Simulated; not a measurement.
**La_Li (−1) in a 54-atom cell of LiF (Fm-3m)**

One charge state (−1) of a substitutional impurity in LiF (Fm-3m), run in a cell of 54 host atoms with 1 Li taken out and 1 La put in.

Main program and level: unnamed code; plane-wave PAW DFT, PBEsol; relaxation and single points of a defect supercell at fixed charge in a uniform background.

### 1. Set-up

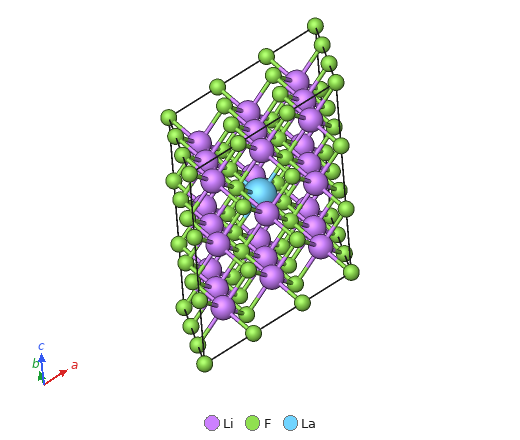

Start, viewed slightly off an axis; lithium purple, fluorine green, lanthanum blue. Bonds to atoms that aren't drawn are left out. Some periodic images of atoms are drawn too.

The cell holds 54 atoms: 26 Li, 27 F and 1 La. Cell: a = 8.499 Å, b = 8.499 Å, c = 8.499 Å, α = 60.0°, β = 60.0°, γ = 60.0°. It derives from LiF (space group Fm-3m). Nearest the centre at fractional (0.667, 0.667, 0.333): La51 at 0.00 Å, F28 at 2.00 Å, F34 at 2.00 Å, F32 at 2.00 Å, F44 at 2.00 Å, F46 at 2.00 Å, F50 at 2.00 Å, Li13 at 2.83 Å. The cell carries charge −1.

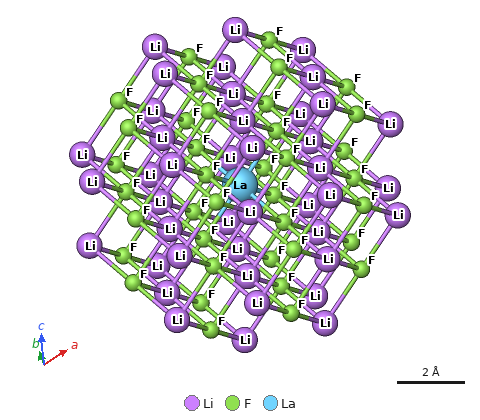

The atoms within 5 Å of the centre.

Coordinates:

```xyz
54
Lattice="0.0000 6.0099 6.0099 6.0099 0.0000 6.0099 6.0099 6.0099 0.0000" Properties=species:S:1:pos:R:3 pbc="T T T"
Li    0.0000    0.0000    0.0000
F     2.0033    2.0033    2.0033
Li    2.0033    2.0033    0.0000
F     4.0066    4.0066    2.0033
Li    4.0066    4.0066    0.0000
F     6.0099    6.0099    2.0033
Li    2.0033    0.0000    2.0033
F     4.0066    2.0033    4.0066
Li    4.0066    2.0033    2.0033
F     6.0099    4.0066    4.0066
Li    6.0099    4.0066    2.0033
F     8.0132    6.0099    4.0066
Li    4.0066    0.0000    4.0066
F     6.0099    2.0033    6.0099
Li    6.0099    2.0033    4.0066
F     8.0132    4.0066    6.0099
Li    8.0132    4.0066    4.0066
F    10.0165    6.0099    6.0099
Li    0.0000    2.0033    2.0033
F     2.0033    4.0066    4.0066
Li    2.0033    4.0066    2.0033
F     4.0066    6.0099    4.0066
Li    4.0066    6.0099    2.0033
F     6.0099    8.0132    4.0066
Li    2.0033    2.0033    4.0066
F     4.0066    4.0066    6.0099
Li    4.0066    4.0066    4.0066
F     6.0099    6.0099    6.0099
Li    6.0099    6.0099    4.0066
F     8.0132    8.0132    6.0099
Li    4.0066    2.0033    6.0099
F     6.0099    4.0066    8.0132
Li    6.0099    4.0066    6.0099
F     8.0132    6.0099    8.0132
Li    8.0132    6.0099    6.0099
F    10.0165    8.0132    8.0132
Li    0.0000    4.0066    4.0066
F     2.0033    6.0099    6.0099
Li    2.0033    6.0099    4.0066
F     4.0066    8.0132    6.0099
Li    4.0066    8.0132    4.0066
F     6.0099   10.0165    6.0099
Li    2.0033    4.0066    6.0099
F     4.0066    6.0099    8.0132
Li    4.0066    6.0099    6.0099
F     6.0099    8.0132    8.0132
Li    6.0099    8.0132    6.0099
F     8.0132   10.0165    8.0132
Li    4.0066    4.0066    8.0132
F     6.0099    6.0099   10.0165
La    6.0099    6.0099    8.0132
F     8.0132    8.0132   10.0165
Li    8.0132    8.0132    8.0132
F    10.0165   10.0165   10.0165
```

The host's dielectric constants go in as inputs: 2.09 for the electrons alone, 9.46 with the ions, from a response run on this crystal (DFPT, PBEsol) at that run's own cell.

The cell's shortest repeat is 8.5 Å.

The run is spin-polarised, with the moment locked to 1 μB.

### 2. Relaxation, PBEsol

Random displacements of about 0.05 Å break the site symmetry at the start, so that the relaxation can reach a distorted minimum if there is one. Forces are taken at one point at (¼, ¼, ¼). The cell holds 1 electron more than the neutral one, with a uniform background that keeps it neutral on the whole. The electron count is odd, so at least one spin is unpaired; this run locks the moment at 1 μB.

qm1_M1.relax/input.yaml reads:

```yaml
crystal:
  lattice:
    - [0.0, 2.00329385, 2.00329385]
    - [2.00329385, 0.0, 2.00329385]
    - [2.00329385, 2.00329385, 0.0]
  atoms:
    - { symbol: Li, position: [0.0, 0.0, 0.0] }
    - { symbol: F, position: [0.5, 0.5, 0.5] }
  supercell: [3, 3, 3]
  defects: [{ substitution: { at: 50, symbol: La } }]
total_charge: -1
basis:
  ecutwfc: 420
  xc_grid: 2
hamiltonian:
  xc: pbesol
  pseudopotentials: { kind: paw, paw: { folder: soft_1 }, xc_functional: pbe }
kpoints:
  mp_grid: { grid: [1, 1, 1], shift: [0.25, 0.25, 0.25] }
magnetization:
  spin_polarized: true
  initial_magnetization: 1
  spin_locking: { lock_magnetization: hard }
scf:
  occupations: { method: fixed }
  max_iter: 80
output:
  forces: true
  charged_corrections: { epsilon: 2.09, static_epsilon: 9.46 }
relax:
  f_tol: 0.02
  max_steps: 80
  random_displacement: { amplitude: 0.05, seed: 2956 }
checkpoint:
  write: "../qm1_M1.relax.run"
  compress: false
  write_wavefunctions: true
  write_every: 100000
```

Command:

```bash
> dft run input.yaml --threads 4 --pin off --max-ram 7536MiB --backend cpu --events-out ev --progress --plain --runs-dir out
```

Numbers of over 12 decimals in the logs are rounded to 6 here.

Output:

```text
[... repeated set-up lines and file paths are left out, and long positions are rounded to six places ...]
Engine: dft, aarch64-unknown-linux-gnu
Pseudopotentials: kind: paw
Pseudopotential: Li, paw, valence charge 3, recommended cutoff 420 eV (normal), soft_1/Li.paw
Pseudopotential: F, paw, valence charge 7, recommended cutoff 420 eV (normal), soft_1/F.paw
Pseudopotential: La, paw, valence charge 11, recommended cutoff 420 eV (normal), soft_1/La.paw
Functional definition: PBEsol
  exchange = pbesol_x
  correlation = pbesol_c
Crystal: 54 atoms, lattice volume = 434.138 Å³
Basis set: ecut = 420 eV, 8441 PW (Γ), exchange–correlation on 120×120×120 points (8 copies of the dense FFT grid, shifted against one another)
Bands: 194, of which v1, the nominal top of the filled ones, is band 140 counted from 1 (139 counted from 0)
Symmetry: 1 space group operations
k-points: 1
Non-local potential: Li, projectors of the file, l = 0: 3, l = 1: 2, l = 2: 1
Non-local potential: F, projectors of the file, l = 0: 2, l = 1: 2, l = 2: 1
Non-local potential: La, projectors of the file, l = 0: 3, l = 1: 2, l = 2: 2, l = 3: 3
PAW form: soft (Blöchl's): semilocal exchange-correlation on the pseudo side does not see the compensation charge
PAW frozen core: F, regenerated for the run's functional, and the local potential with it (the file was generated under x = pbe(κ = 0.804, μ = 0.219515), c = pbe(β = 0.066725))
PAW frozen core: La, regenerated for the run's functional, and the local potential with it (the file was generated under x = pbe(κ = 0.804, μ = 0.219515), c = pbe(β = 0.066725))
PAW one-centre angular grid: Li, 110 points (default); XC on 64 Gauss nodes
PAW one-centre angular grid: F, 110 points (default); XC on 64 Gauss nodes
PAW one-centre angular grid: La, 590 points (default); XC on 64 Gauss nodes
Initial density: superposition of atomic densities (chi_scale 0.1, normalization cell, long waves kept (reshape's long-wave potential 0.21 eV rms))
Starting moments: Σ|m| = 1 μB on 54 of 54 sites
Initial wavefunctions: pseudopotential atomic-orbital guess
Functional: x = pbesol(κ = 0.804, μ = 0.123457), c = pbesol(β = 0.046)
SCF iter   1: F=—  HF=-33140.832686 eV  |F-HF|=—  |Δ(HF+E_count)|=         —  Δρ=1.71e-1 (↑1.71e-1 ↓1.70e-1)  dr2=8.85e2  dr2_m=2.37e-1  M=1.000 μB ∫|m|=1.019 μB  β_m=0.30  ethr=3.10e-3  ⟨swp⟩=4.0  Hψ=1216  notcnv=0  defer=98
preconditioner: auto → Resta (q_TF=auto, 2.534 Å⁻¹)  ε∞=3.3  [insulator: Δε(μ)=0.002 eV  Ē_g=17.471 eV  n_scr=112 (ndim 8)  ℏωp=26.7 eV  f_vac=0.000  ε∞_Penn≈3.3]
spin=Collinear: Resta preconditioning applied to the charge; magnetization (m = ρ↑ − ρ↓) channel mixes plain (no charge-response kernel on spin).
SCF iter   2: F=—  HF=-33129.438948 eV  |F-HF|=—  |Δ(HF+E_count)|=    1.14e1  Δρ=5.52e-2 (↑5.43e-2 ↓5.52e-2)  dr2=5.59e1  dr2_m=3.06e-2  M=1.000 μB ∫|m|=1.005 μB  β_m=0.27  ethr=3.10e-3  ⟨swp⟩=4.5  Hψ=860  notcnv=0  defer=95
SCF iter   3: F=—  HF=-33118.510746 eV  |F-HF|=—  |Δ(HF+E_count)|=    1.09e1  Δρ=3.96e-2 (↑3.90e-2 ↓3.96e-2)  dr2=2.81e1  dr2_m=2.09e-2  M=1.000 μB ∫|m|=1.006 μB  β_m=0.63  ethr=3.10e-3  ⟨swp⟩=3.0  Hψ=650  notcnv=0  defer=97
SCF iter   4: F=—  HF=-33107.968218 eV  |F-HF|=—  |Δ(HF+E_count)|=    1.05e1  Δρ=1.19e-2 (↑1.19e-2 ↓9.72e-3)  dr2=1.65e0  dr2_m=9.31e-2  M=1.000 μB ∫|m|=1.073 μB  β_m=0.65  ethr=3.10e-3  ⟨swp⟩=4.0  Hψ=825  notcnv=0  defer=101
SCF iter   5: F=—  HF=-33115.624842 eV  |F-HF|=—  |Δ(HF+E_count)|=    7.66e0  Δρ=7.30e-2 (↑7.30e-2 ↓4.22e-2)  dr2=8.25e1  dr2_m=1.11e0  M=1.000 μB ∫|m|=1.144 μB  β_m=0.53  ethr=5.93e-4  ⟨swp⟩=4.0  Hψ=655  notcnv=0  defer=104  recentre
SCF iter   6: F=—  HF=-33108.032933 eV  |F-HF|=—  |Δ(HF+E_count)|=    7.59e0  Δρ=1.27e-2 (↑1.27e-2 ↓5.73e-3)  dr2=1.92e0  dr2_m=9.48e-2  M=1.000 μB ∫|m|=1.097 μB  β_m=0.59  ethr=5.93e-4  ⟨swp⟩=4.5  Hψ=806  notcnv=0  defer=101
SCF iter   7: F=—  HF=-33107.875412 eV  |F-HF|=—  |Δ(HF+E_count)|=   1.58e-1  Δρ=1.11e-2 (↑1.11e-2 ↓2.08e-3)  dr2=4.91e-1  dr2_m=1.44e-1  M=1.000 μB ∫|m|=1.053 μB  β_m=0.48  ethr=5.93e-4  ⟨swp⟩=4.0  Hψ=648  notcnv=0  defer=104
SCF iter   8: F=—  HF=-33107.874307 eV  |F-HF|=—  |Δ(HF+E_count)|=   1.11e-3  Δρ=9.29e-3 (↑9.29e-3 ↓1.56e-3)  dr2=4.26e-1  dr2_m=8.67e-2  M=1.000 μB ∫|m|=1.056 μB  β_m=0.74  ethr=1.76e-4  ⟨swp⟩=2.0  Hψ=408  notcnv=0  defer=105
SCF iter   9: F=—  HF=-33107.882371 eV  |F-HF|=—  |Δ(HF+E_count)|=   8.06e-3  Δρ=6.73e-3 (↑6.73e-3 ↓2.54e-3)  dr2=4.27e-1  dr2_m=2.21e-2  M=1.000 μB ∫|m|=1.070 μB  β_m=0.66  ethr=1.53e-4  ⟨swp⟩=3.0  Hψ=380  notcnv=0  defer=105
SCF iter  10: F=—  HF=-33107.841276 eV  |F-HF|=—  |Δ(HF+E_count)|=   4.11e-2  Δρ=3.97e-3 (↑3.97e-3 ↓3.70e-3)  dr2=3.54e-1  dr2_m=4.68e-3  M=1.000 μB ∫|m|=1.085 μB  β_m=0.83  ethr=1.53e-4  ⟨swp⟩=2.5  Hψ=381  notcnv=0  defer=105
SCF iter  11: F=—  HF=-33107.808906 eV  |F-HF|=—  |Δ(HF+E_count)|=   3.24e-2  Δρ=3.70e-3 (↑3.70e-3 ↓2.60e-3)  dr2=2.36e-1  dr2_m=2.80e-3  M=1.000 μB ∫|m|=1.085 μB  β_m=0.90  ethr=1.27e-4  ⟨swp⟩=3.0  Hψ=299  notcnv=0  defer=105
SCF iter  12: F=—  HF=-33107.775671 eV  |F-HF|=—  |Δ(HF+E_count)|=   3.32e-2  Δρ=2.61e-3 (↑2.61e-3 ↓1.98e-3)  dr2=1.28e-1  dr2_m=1.40e-3  M=1.000 μB ∫|m|=1.091 μB  β_m=0.52  ethr=8.44e-5  ⟨swp⟩=3.5  Hψ=301  notcnv=0  defer=105
SCF iter  13: F=—  HF=-33107.744272 eV  |F-HF|=—  |Δ(HF+E_count)|=   3.14e-2  Δρ=9.30e-4 (↑9.30e-4 ↓6.69e-4)  dr2=2.92e-3  dr2_m=1.91e-3  M=1.000 μB ∫|m|=1.096 μB  β_m=0.73  ethr=4.58e-5  ⟨swp⟩=4.0  Hψ=591  notcnv=0  defer=104
SCF iter  14: F=—  HF=-33107.748050 eV  |F-HF|=—  |Δ(HF+E_count)|=   3.78e-3  Δρ=1.27e-3 (↑1.27e-3 ↓1.01e-4)  dr2=7.12e-3  dr2_m=1.50e-3  M=1.000 μB ∫|m|=1.103 μB  β_m=0.73  ethr=1.05e-6  ⟨swp⟩=3.5  Hψ=574  notcnv=0  defer=105
SCF iter  15: F=—  HF=-33107.747021 eV  |F-HF|=—  |Δ(HF+E_count)|=   1.03e-3  Δρ=2.08e-4 (↑2.08e-4 ↓6.87e-5)  dr2=2.77e-4  dr2_m=5.00e-5  M=1.000 μB ∫|m|=1.101 μB  β_m=0.77  ethr=1.05e-6  ⟨swp⟩=3.0  Hψ=574  notcnv=0  defer=105
SCF iter  16: F=—  HF=-33107.747043 eV  |F-HF|=—  |Δ(HF+E_count)|=   2.19e-5  Δρ=2.36e-4 (↑2.36e-4 ↓4.41e-5)  dr2=2.48e-4  dr2_m=5.75e-5  M=1.000 μB ∫|m|=1.101 μB  β_m=0.77  ethr=9.92e-8  ⟨swp⟩=2.5  Hψ=521  notcnv=0  defer=105
SCF iter  17: F=—  HF=-33107.747002 eV  |F-HF|=—  |Δ(HF+E_count)|=   4.18e-5  Δρ=4.38e-5 (↑4.38e-5 ↓2.18e-5)  dr2=1.02e-5  dr2_m=1.26e-6  M=1.000 μB ∫|m|=1.102 μB  β_m=0.69  ethr=8.90e-8  ⟨swp⟩=3.0  Hψ=522  notcnv=0  defer=105
SCF iter  18: F=—  HF=-33107.747000 eV  |F-HF|=—  |Δ(HF+E_count)|=   1.62e-6  Δρ=1.19e-5 (↑1.19e-5 ↓5.74e-6)  dr2=9.02e-7  dr2_m=1.21e-7  M=1.000 μB ∫|m|=1.102 μB  β_m=0.68  ethr=3.58e-9  ⟨swp⟩=3.5  Hψ=903  notcnv=0
[...]
relax step   9: F+E_penalty+E_count = -33117.05085581 eV  Δ(F+E_penalty+E_count) = +1.865e-2 eV  max|allowed force component| = 1.230e-1 eV/Å  Δτ_max = 0.0681 Å  (9 SCF iters, dr2 threshold 3.24e-6 eV, rejected (line search))
SCF iter   1: F=—  HF=-33117.066678 eV  |F-HF|=—  |Δ(HF+E_count)|=         —  Δρ=2.03e-3 (↑1.96e-3 ↓2.03e-3)  dr2=1.68e-2  dr2_m=8.17e-4  M=1.000 μB ∫|m|=2.186 μB  β_m=0.30  ethr=5.86e-5  ⟨swp⟩=5.0  Hψ=845  notcnv=0  defer=105
SCF iter   2: F=—  HF=-33117.070687 eV  |F-HF|=—  |Δ(HF+E_count)|=   4.01e-3  Δρ=1.45e-3 (↑1.40e-3 ↓1.45e-3)  dr2=9.04e-3  dr2_m=4.49e-4  M=1.000 μB ∫|m|=2.185 μB  β_m=0.65  ethr=6.02e-6  ⟨swp⟩=2.0  Hψ=408  notcnv=0  defer=104
SCF iter   3: F=—  HF=-33117.075379 eV  |F-HF|=—  |Δ(HF+E_count)|=   4.69e-3  Δρ=1.52e-4 (↑1.52e-4 ↓1.51e-4)  dr2=2.56e-4  dr2_m=1.20e-5  M=1.000 μB ∫|m|=2.184 μB  β_m=0.62  ethr=3.24e-6  ⟨swp⟩=2.5  Hψ=554  notcnv=0  defer=105
SCF iter   4: F=—  HF=-33117.075371 eV  |F-HF|=—  |Δ(HF+E_count)|=   7.82e-6  Δρ=7.84e-5 (↑7.84e-5 ↓7.13e-5)  dr2=4.03e-5  dr2_m=5.67e-6  M=1.000 μB ∫|m|=2.184 μB  β_m=0.81  ethr=9.17e-8  ⟨swp⟩=2.0  Hψ=513  notcnv=0  defer=98
SCF iter   5: F=—  HF=-33117.075989 eV  |F-HF|=—  |Δ(HF+E_count)|=   6.18e-4  Δρ=2.72e-5 (↑2.72e-5 ↓2.66e-5)  dr2=4.88e-6  dr2_m=1.63e-6  M=1.000 μB ∫|m|=2.184 μB  β_m=0.86  ethr=1.44e-8  ⟨swp⟩=2.0  Hψ=548  notcnv=0  defer=95
SCF iter   6: F=—  HF=-33117.075996 eV  |F-HF|=—  |Δ(HF+E_count)|=   6.63e-6  Δρ=1.75e-5 (↑1.75e-5 ↓1.34e-5)  dr2=1.07e-6  dr2_m=6.41e-7  M=1.000 μB ∫|m|=2.184 μB  β_m=0.93  ethr=1.75e-9  ⟨swp⟩=2.5  Hψ=524  notcnv=0  defer=95
SCF iter   7: F=—  HF=-33117.075999 eV  |F-HF|=—  |Δ(HF+E_count)|=   2.98e-6  Δρ=1.05e-5 (↑1.05e-5 ↓1.02e-5)  dr2=5.84e-7  dr2_m=2.13e-7  M=1.000 μB ∫|m|=2.184 μB  β_m=0.97  ethr=3.84e-10  ⟨swp⟩=3.0  Hψ=572  notcnv=0  defer=96
SCF iter   8: F=—  HF=-33117.076000 eV  |F-HF|=—  |Δ(HF+E_count)|=   1.17e-6  Δρ=5.33e-6 (↑5.33e-6 ↓4.43e-6)  dr2=1.97e-7  dr2_m=4.50e-8  M=1.000 μB ∫|m|=2.184 μB  β_m=0.93  ethr=2.09e-10  ⟨swp⟩=3.0  Hψ=564  notcnv=0  defer=98
iter 9 did not close the SCF: its close was put off for a magnetic moment that had not settled (scf_convergence_deferred on its scf_iter line)
SCF iter   9: F=-33117.076000 eV  HF=-33117.076000 eV  |F-HF|=4.89e-9  |Δ(HF+E_count)|=   2.51e-7  Δρ=1.22e-6 (↑1.22e-6 ↓1.08e-6)  dr2=9.41e-9  dr2_m=3.37e-9  M=1.000 μB ∫|m|=2.184 μB  β_m=0.97  ethr=3.58e-11  ⟨swp⟩=4.0  Hψ=1177  notcnv=0
SCF iter  10: F=-33117.076000 eV  HF=-33117.076000 eV  |F-HF|=1.83e-9  |Δ(HF+E_count)|=   2.16e-8  Δρ=5.62e-7 (↑5.62e-7 ↓5.41e-7)  dr2=2.89e-9  dr2_m=1.58e-10  M=1.000 μB ∫|m|=2.184 μB  ethr=3.37e-12  ⟨swp⟩=1.0  Hψ=970  notcnv=0
SCF 10 converged in 10 iterations: F = -33117.076000 eV  dr2 = 2.89e-9
relax step  10: F+E_penalty+E_count = -33117.07600015 eV  Δ(F+E_penalty+E_count) = -6.495e-3 eV  max|allowed force component| = 1.172e-2 eV/Å  Δτ_max = 0.0198 Å  (10 SCF iters, accepted)
NSCF: frozen V_eff on 1 k-points
the band table was solved once a step of the walk had ended and its energy, with any forces and stress, was formed, with the checks that follow a solve (1859 applications of the Hamiltonian). They found nothing against the state; [...]
SCF converged after 10 iterations
Stability checked in part: among states of this total moment the steps that led to this state did not find it unstable. No probe was made; neither looks for a lower state of another moment (fixed_total_moment; see scf.lower_state_search)
Magnetization: 1.0000 μB (140.0000 up, 139.0000 down)
Absolute magnetization: 2.1868 μB (∫|ρ↑−ρ↓|, with the PAW one-centre terms)
Spin contamination: 0.8834 ħ² per cell (⟨S²⟩ above its minimum at these occupations)
Per-site moments (μB) at R_I (Å): [(1.945463768254749e-5, 0.718373), (0.000101536, 0.803023), (0.000232605, 0.802306), [... 51 left out ...]
Free energy (F): -33117.076000 eV
Harris-Foulkes:  -33117.076000 eV  (|F-HF|=1.83e-9)
Internal energy: -33117.076000 eV  (E = F + TS)
E sigma→0 (E₀):  -33117.076000 eV
Fermi energy:    10.059948 (↑ 10.059948, ↓ 10.000207) eV
--- Per-component energies (eV) ---
  E_band       = -2895.809561
  E_kinetic    = 6045.925162
  E_local      = -17470.402895  (includes V_loc(G=0)·N_el)
  E_nonlocal   = 1954.699028
  E_hartree    = 6101.021576
  E_xc         = -2469.860068
  E_vxc        = -3152.969233  (∫ρ·V_xc dr)
  E_paw        = -11274.569323  (= ΣΔE_a)
  E_vpaw       = -2475.133339  (= ΣTr[D̂ρ^β])
  E_aug_tail   = 0.026051  (compensation charges beyond the density's cutoff)
  E_ewald      = -16005.230519
  E_core_change = 1.314988  (= ΣΔE_core)
  E_smearing   = -0.000000  (= −TS)
  E_closure    = 0.000000  (closes the sum)
  E_deformation_potential = -16.998532  (in the stress; not in F)
  Σ components = -33117.076000   (vs F -33117.076000, Δ=0.00e0)
--- Forces (eV/Å), atoms counted from 1 ---
  atom   1  Li     0.00636901     0.00433393    -0.00543037
  atom   2  F     -0.00209844    -0.00195339     0.00057339
  [... 25 atoms left out ...]
  atom  28  F      0.00495640     0.01042485    -0.00243817
  [... 3 atoms left out ...]
  atom  32  F      0.00394343     0.00667694     0.00038805
  [... 1 atom left out ...]
  atom  34  F     -0.00573627    -0.00796024     0.00143339
  atom  35  Li    -0.00449973     0.00761678    -0.00206945
  [... 8 atoms left out ...]
  atom  44  F      0.00521830     0.00678171    -0.00227809
  [... 1 atom left out ...]
  atom  46  F     -0.00188205    -0.00790559    -0.00704000
  atom  47  Li     0.00783607    -0.00299001    -0.00247353
  [... 2 atoms left out ...]
  atom  50  F     -0.01172312    -0.01162074     0.00301924
  atom  51  La     0.00266116    -0.00008355    -0.00328095
  [... 1 atom left out ...]
  atom  53  Li    -0.00211291    -0.00025538    -0.00438215
  [... 1 atom left out ...]
  max |Σ_I F_I| component: 1.18e-5 eV/Å
--- Charged-cell corrections in eV (Makov–Payne, q = -1.000 e, ε = 9.460) ---
  F (periodic)     = -33117.076000  (uncorrected; the corrections below are reported, never added to it)
  E_corr1          = +0.290309  (monopole, q²α_M/2εL)
  F Makov-Payne    = -33116.785691  (F + E_corr1; no measured alignment; for a localised charge, not one spread in a band: unchecked)
  no potential alignment in this run, which stands beside a crystal: run the host's input off dft write-host-input, and read the two finished runs by dft place-levels (neither reads a slab, a wire or a sheet, whose cell leaves a vacuum)
--- Band table (eV) ---
  k-point 0 ↑: bands = ["-38.4131", "-38.3893", "-38.3310", "-38.3050", [... 186 left out ...] "18.4971", "18.6419", "18.8365", "18.8652"]
  k-point 0 ↓: bands = ["-38.3678", "-38.3415", "-38.3323", "-38.3068", [... 186 left out ...] "18.5363", "18.6609", "18.9187", "18.9939"]
--- Relaxed structure (10 steps of the walk, 9 accepted, 0 SCFs on fresh bases) ---
  F+E_penalty+E_count = -33117.07600015 eV   max|allowed force component| = 1.172e-2 eV/Å
  atoms:
    - { symbol: Li, position: [0.005984, 0.006028, -0.007827] }
    - { symbol: F, position: [0.165540, 0.165124, 0.166579] }
    [... 25 atoms left out ...]
    - { symbol: F, position: [0.468670, 0.471239, 0.562081] }
    [... 3 atoms left out ...]
    - { symbol: F, position: [0.503207, 0.862569, 0.103489] }
    [... 1 atom left out ...]
    - { symbol: F, position: [0.471489, 0.829802, 0.565889] }
    - { symbol: Li, position: [0.320575, 0.667935, 0.679051] }
    [... 8 atoms left out ...]
    - { symbol: F, position: [0.862198, 0.501437, 0.103365] }
    [... 1 atom left out ...]
    - { symbol: F, position: [0.828983, 0.473419, 0.563718] }
    - { symbol: Li, position: [0.666142, 0.321149, 0.679848] }
    [... 2 atoms left out ...]
    - { symbol: F, position: [0.862173, 0.863123, 0.105845] }
    - { symbol: La, position: [0.665692, 0.666893, 0.333914] }
    [... 1 atom left out ...]
    - { symbol: Li, position: [0.665254, 0.666661, 0.681531] }
    [... 1 atom left out ...]
```

Run time: 1.9 min. Hardware: 4 threads of Arm Neoverse V1, shared host; peak memory 1.3 GiB; 7.5 min of CPU time.

(Continued in part 2 of 2.)

[Logs are printed without paths, hosts, clocks, repeated set-up lines and the standing remarks that a program may print on its own settings, such as how far it seeks lower states.]

[Hosts, paths, dates, database ids (printed as entryN), source tags and the programs' standing remarks are cut or masked in the printed files.]

[A defect's name tells the site on which it was built; relaxed atoms can leave that site.]

[For some hosts the program warned that the k-mesh of the response run may be too coarse for force constants and the static dielectric constant; such warnings are not shown here.]
